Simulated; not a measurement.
**NH₃O (triplet): correlated methods under varied settings at distance N1–H4 along a hydrogen transfer = 1.277 Å**

Aim: run NH₃O (triplet) at one geometry under a spread of methods and options, and see what each costs and gives.

Computed with an electronic-structure code, Gaussian basis. Level: the settings change from run to run.

7 further runs of the same task are left out: 5 that didn't finish, 2 set aside as unsound or not needed.

## (1) The system

The geometry derives from fragments relaxed apart (PBE0/def2-TZVP) and kept rigid, so it is no stationary point. A hydrogen atom is moved between rigid fragments.

5 atoms, charge 0, spin multiplicity 3.

Atoms are counted from 1 here; the program's logs count them from 0.

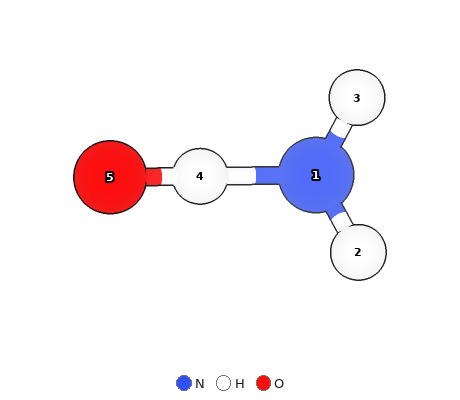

The geometry (nitrogen blue, hydrogen white, oxygen red); atoms are numbered from 1 in the order of the file.

## (2) NEVPT4(SD)(4,3)/6-31G

Input file in.yaml:

```yaml
crystal:
  periodic: [false, false, false]
  atoms:
    - {symbol: N, position_ang: [-1.118940, -0.017258, -0.026862]}
    - {symbol: H, position_ang: [-1.416220, 0.950575, -0.026861]}
    - {symbol: H, position_ang: [-1.416219, -0.419557, 0.853398]}
    - {symbol: H, position_ang: [0.158060, -0.017258, -0.026862]}
    - {symbol: O, position_ang: [1.148060, -0.017257, -0.026862]}
basis:
  gaussian: {orbitals: 6-31G}
magnetization: {spin_polarized: false, initial_magnetization: 2}
correlation: {method: fic_nevpt4_sd, electrons: valence, active_space: {window: {electrons: 4, orbitals: 3}}}
scf: {lower_state_search: off}
```

Launch:

```console
$ dft run in.yaml --threads 1 --pin off --events-out ev --progress --plain --max-ram 2393MiB
```

What it wrote:

```text
Functional definition: HF
  name "HF"
  cite "Fock, Z. Phys. 61, 126 (1930) doi:10.1007/BF01340294"
  parent pbe
  exchange = exact_x
  correlation = 0
these checks for a lower state are left out or cut short: stability, starts, cluster_reference, orbital_swaps, neighbouring_geometries, increment
303 factors; integrals over basis functions are off by at most 2.5e-4 eV
mean field evaluation 1: about -3553.9612 eV, gradient 3.4e1 eV
mean field evaluation 2: about -3553.9621 eV, gradient 3.4e1 eV
mean field evaluation 4: about -3558.9464 eV, gradient 8.6e0 eV
mean field evaluation 8: about -3560.9005 eV, gradient 9.0e-1 eV
mean field evaluation 16: about -3560.9288 eV, gradient 1.8e-6 eV
mean field -3560.92882029 eV, -130.8617204614 hartree, gradient 9.1e-7 eV, S^2 2.000000; 0 other end points of the search recorded, 0 dependent functions left out
reference -3560.92882029 eV, -130.8617204614 hartree; 10, 8 occupied and 14, 16 virtual orbitals, 303 factors
state -3560.92882029 eV, -130.8617204614 hartree
state -3560.92882029 eV, -130.8617204614 hartree; corrected -3566.54747269 eV, -131.0682021287 hartree
WARN: 1 active orbitals are nearly empty or full. The corrections depend on them more than the energy does, and are more stable in an active space without them
Total energy: -3566.54747269 eV, -131.0682021287 hartree
Checks for a lower state left out: stability, starts, cluster_reference, orbital_swaps, neighbouring_geometries, increment
```

Wall time 0.33 s (1 thread of Arm Neoverse V2, shared host).

From the report: 5 determinants; active occupations 2.00, 1.00, 1.00. The report marks this result as in doubt.

## (3) MP2 on UHF/cc-pVDZ

Changes to in.yaml since step 2:

```diff
@@ -9,5 +9,6 @@
 basis:
-  gaussian: {orbitals: 6-31G}
-magnetization: {spin_polarized: false, initial_magnetization: 2}
-correlation: {method: fic_nevpt4_sd, electrons: valence, active_space: {window: {electrons: 4, orbitals: 3}}}
-scf: {lower_state_search: off}
+  gaussian: {orbitals: cc-pVDZ}
+magnetization: {spin_polarized: true, initial_magnetization: 2}
+correlation: {method: mp2, electrons: outside_noble_gas}
+accuracy: high
+output: {forces: true}
```

The command is unchanged.

What it wrote:

```text
Functional definition: HF
  name "HF"
  cite "Fock, Z. Phys. 61, 126 (1930) doi:10.1007/BF01340294"
  parent pbe
  exchange = exact_x
  correlation = 0
891 factors; integrals over basis functions are off by at most 3.6e-9 eV
mean field evaluation 1: about -3558.6297 eV, gradient 2.0e1 eV
mean field evaluation 2: about -3558.6622 eV, gradient 2.0e1 eV
mean field evaluation 4: about -3562.1491 eV, gradient 4.5e0 eV
mean field evaluation 8: about -3562.7745 eV, gradient 4.7e-1 eV
mean field evaluation 16: about -3562.7863 eV, gradient 2.0e-8 eV
mean field evaluation 32: about -3562.7541 eV, gradient 1.9e-2 eV
mean field evaluation 64: about -3562.7541 eV, gradient 1.1e-7 eV
mean field evaluation 96: about -3562.7706 eV, gradient 7.3e-2 eV
mean field evaluation 128: about -3562.7541 eV, gradient 1.3e-5 eV
mean field evaluation 160: about -3562.7859 eV, gradient 6.9e-2 eV
mean field -3562.78634762 eV, -130.9299833319 hartree, gradient 2.0e-8 eV, S^2 2.020393; 10 other end points of the search recorded, 0 dependent functions left out
2 core orbitals not correlated: weight in the atoms' cores, before any rotation towards them, 1.000 or more for the frozen orbitals, at most 0.000 for the correlated occupied ones
reference -3562.78634762 eV, -130.9299833319 hartree; 8, 6 occupied and 33, 35 virtual orbitals, 891 factors
second order -8.31694772 eV of doubles, -0.00000000 eV of singles
the calculation of the forces begins
Total energy: -3571.10329534 eV, -131.2356255231 hartree
Atom 0 at    -1.118940    -0.017258    -0.026862 Å, force    -2.302504    -0.679345    -1.057405 eV/Å
Atom 1 at    -1.416220     0.950575    -0.026861 Å, force    -0.164560     0.764038     0.279714 eV/Å
Atom 2 at    -1.416219    -0.419557     0.853398 Å, force    -0.164560    -0.063183     0.811174 eV/Å
Atom 3 at     0.158060    -0.017258    -0.026862 Å, force    -0.538275    -0.165709    -0.257928 eV/Å
Atom 4 at     1.148060    -0.017257    -0.026862 Å, force     3.169899     0.144199     0.224445 eV/Å
Dipole moment:    -0.596942     0.181389     0.282334 e Å
```

It took 2.1 s on 1 thread of Arm Neoverse V2, shared host.

From the report: ⟨S²⟩ of the determinant 2.020 (pure triplet: 2.00).

## (4) BCCD(T) on UHF/cc-pVDZ

Changes to in.yaml since step 3:

```diff
@@ -9,6 +9,5 @@
 basis:
-  gaussian: {orbitals: cc-pVDZ}
+  gaussian: {orbitals: cc-pVDZ, fitting: {mean_field: def2-universal-jkfit}}
 magnetization: {spin_polarized: true, initial_magnetization: 2}
-correlation: {method: mp2, electrons: outside_noble_gas}
-accuracy: high
-output: {forces: true}
+correlation: {method: bccd_t, electrons: outside_noble_gas, diis_vectors: 2}
+scf: {lower_state_search: off}
```

Same command.

What it wrote:

```text
Functional definition: HF
  name "HF"
  cite "Fock, Z. Phys. 61, 126 (1930) doi:10.1007/BF01340294"
  parent pbe
  exchange = exact_x
  correlation = 0
these checks for a lower state are left out or cut short: stability, starts, cluster_reference, orbital_swaps, neighbouring_geometries, increment
208 factors; integrals over basis functions are off by at most 1.9e-1 eV
mean field evaluation 1: about -3558.6688 eV, gradient 2.0e1 eV
mean field evaluation 2: about -3561.1163 eV, gradient 1.4e1 eV
mean field evaluation 4: about -3562.5601 eV, gradient 2.5e0 eV
mean field evaluation 8: about -3562.7819 eV, gradient 2.1e-1 eV
mean field -3562.78488431 eV, -130.9299295561 hartree, gradient 2.3e-6 eV, S^2 2.020391; 0 other end points of the search recorded, 0 dependent functions left out
2 core orbitals not correlated: weight in the atoms' cores, before any rotation towards them, 1.000 or more for the frozen orbitals, at most 0.000 for the correlated occupied ones
reference -3562.78488431 eV, -130.9299295561 hartree; 8, 6 occupied and 33, 35 virtual orbitals, 208 factors
second order -8.31567829 eV of doubles, -0.00000000 eV of singles
cycle   1  -8.93271307 eV  change   -6.2e-1 eV  update   6.1e-2
cycle   2  -9.14623034 eV  change   -2.1e-1 eV  update   2.1e-2
cycle   3  -9.19929232 eV  change   -5.3e-2 eV  update   1.6e-2
cycle   4  -9.20179880 eV  change   -2.5e-3 eV  update   9.3e-3
cycle   5  -9.20238383 eV  change   -5.9e-4 eV  update   6.4e-3
cycle   6  -9.19665164 eV  change    5.7e-3 eV  update   3.9e-3
cycle   7  -9.19385281 eV  change    2.8e-3 eV  update   3.1e-3
cycle   8  -9.19252317 eV  change    1.3e-3 eV  update   1.9e-3
cycle   9  -9.19218147 eV  change    3.4e-4 eV  update   1.3e-3
cycle  10  -9.19249512 eV  change   -3.1e-4 eV  update   7.8e-4
cycle  11  -9.19246449 eV  change    3.1e-5 eV  update   4.4e-4
cycle  12  -9.19259648 eV  change   -1.3e-4 eV  update   3.3e-4
cycle  13  -9.19262576 eV  change   -2.9e-5 eV  update   2.5e-4
cycle  14  -9.19268310 eV  change   -5.7e-5 eV  update   2.1e-4
cycle  15  -9.19267728 eV  change    5.8e-6 eV  update   1.6e-4
cycle  16  -9.19273092 eV  change   -5.4e-5 eV  update   1.2e-4
cycle  17  -9.19272706 eV  change    3.9e-6 eV  update   8.3e-5
cycle  18  -9.19273686 eV  change   -9.8e-6 eV  update   6.7e-5
cycle  19  -9.19272822 eV  change    8.6e-6 eV  update   5.0e-5
cycle  20  -9.19273907 eV  change   -1.1e-5 eV  update   3.8e-5
cycle  21  -9.19273727 eV  change    1.8e-6 eV  update   2.9e-5
cycle  22  -9.19274251 eV  change   -5.2e-6 eV  update   2.3e-5
cycle  23  -9.19274276 eV  change   -2.5e-7 eV  update   1.8e-5
cycle  24  -9.19274673 eV  change   -4.0e-6 eV  update   1.4e-5
perturbative correction -0.18323792 eV, -0.0067338694 hartree
Total energy: -3572.16086897 eV, -131.2744906369 hartree
Checks for a lower state left out: stability, starts, cluster_reference, orbital_swaps, neighbouring_geometries, increment
```

Run time: 1.3 s. Hardware: 1 thread of Arm Neoverse V2, shared host.

From the report: ⟨S²⟩ of the determinant 2.020 (pure triplet: 2.00); correlation -9.3760 eV; largest double amplitude 0.04.

## (5) HF/STO-3G

Changes to in.yaml since step 4:

```diff
@@ -9,5 +9,5 @@
 basis:
-  gaussian: {orbitals: cc-pVDZ, fitting: {mean_field: def2-universal-jkfit}}
+  gaussian: {orbitals: STO-3G}
 magnetization: {spin_polarized: true, initial_magnetization: 2}
-correlation: {method: bccd_t, electrons: outside_noble_gas, diis_vectors: 2}
-scf: {lower_state_search: off}
+hamiltonian: {xc: hf}
+output: {orbitals: {seedname: orbitals}}
```

Same command.

What it wrote:

```text
Functional definition: HF
  name "HF"
  cite "Fock, Z. Phys. 61, 126 (1930) doi:10.1007/BF01340294"
  parent pbe
  exchange = exact_x
  correlation = 0
172 factors; integrals over basis functions are off by at most 3.4e-5 eV
mean field evaluation 1: about -3513.3475 eV, gradient 1.1e1 eV
mean field evaluation 2: about -3513.4075 eV, gradient 1.1e1 eV
mean field evaluation 4: about -3514.8579 eV, gradient 1.3e0 eV
mean field evaluation 8: about -3514.8929 eV, gradient 4.9e-3 eV
mean field evaluation 16: about -3514.8913 eV, gradient 7.2e-6 eV
mean field evaluation 32: about -3514.8805 eV, gradient 1.8e-2 eV
mean field evaluation 64: about -3506.6787 eV, gradient 8.5e0 eV
mean field evaluation 96: about -3514.8913 eV, gradient 9.8e-6 eV
mean field -3514.89125988 eV, -129.1698713217 hartree, gradient 7.2e-6 eV, S^2 2.027040; 3 other end points of the search recorded, 0 dependent functions left out
reference -3514.89125988 eV, -129.1698713217 hartree; 10, 8 occupied and 3, 5 virtual orbitals, 172 factors
Total energy: -3514.89125988 eV, -129.1698713217 hartree
```

It took 0.09 s on 1 thread of Arm Neoverse V2, shared host.

From the report: ⟨S²⟩ of the determinant 2.027 (pure triplet: 2.00).

## (6) NEVPT2(10,6)/6-31G

Changes to in.yaml since step 5:

```diff
@@ -9,5 +9,4 @@
 basis:
-  gaussian: {orbitals: STO-3G}
-magnetization: {spin_polarized: true, initial_magnetization: 2}
-hamiltonian: {xc: hf}
-output: {orbitals: {seedname: orbitals}}
+  gaussian: {orbitals: 6-31G, fitting: {mean_field: def2-universal-jkfit}}
+magnetization: {spin_polarized: false, initial_magnetization: 2}
+correlation: {method: sc_nevpt2, electrons: outside_noble_gas, active_space: {window: {electrons: 10, orbitals: 6}}}
```

Same command.

What it wrote:

```text
Functional definition: HF
  name "HF"
  cite "Fock, Z. Phys. 61, 126 (1930) doi:10.1007/BF01340294"
  parent pbe
  exchange = exact_x
  correlation = 0
208 factors; integrals over basis functions are off by at most 2.4e-2 eV
mean field evaluation 1: about -3553.9620 eV, gradient 3.4e1 eV
mean field evaluation 2: about -3545.6522 eV, gradient 7.3e1 eV
mean field evaluation 4: about -3560.3056 eV, gradient 4.2e0 eV
mean field evaluation 8: about -3560.9197 eV, gradient 5.1e-1 eV
mean field evaluation 16: about -3560.5774 eV, gradient 6.7e0 eV
mean field evaluation 32: about -3560.9279 eV, gradient 3.7e-2 eV
mean field evaluation 64: about -3545.6177 eV, gradient 7.3e1 eV
mean field -3560.92792811 eV, -130.8616876745 hartree, gradient 3.1e-6 eV, S^2 2.000000; 9 other end points of the search recorded, 0 dependent functions left out
reference -3560.92792811 eV, -130.8616876745 hartree; 10, 8 occupied and 14, 16 virtual orbitals, 208 factors
state -3560.93433459 eV, -130.8619231081 hartree
state -3560.93433459 eV, -130.8619231081 hartree; corrected -3565.62321692 eV, -131.0342363555 hartree
WARN: 2 active orbitals are nearly empty or full. The corrections depend on them more than the energy does, and are more stable in an active space without them
Total energy: -3565.62321692 eV, -131.0342363555 hartree
```

It took 0.66 s on 1 thread of Arm Neoverse V2, shared host.

From the report: 36 determinants; active occupations 2.00, 2.00, 2.00, 2.00, 1.00, 1.00. The report marks this result as in doubt.

(Continued in part 2 of 2.)
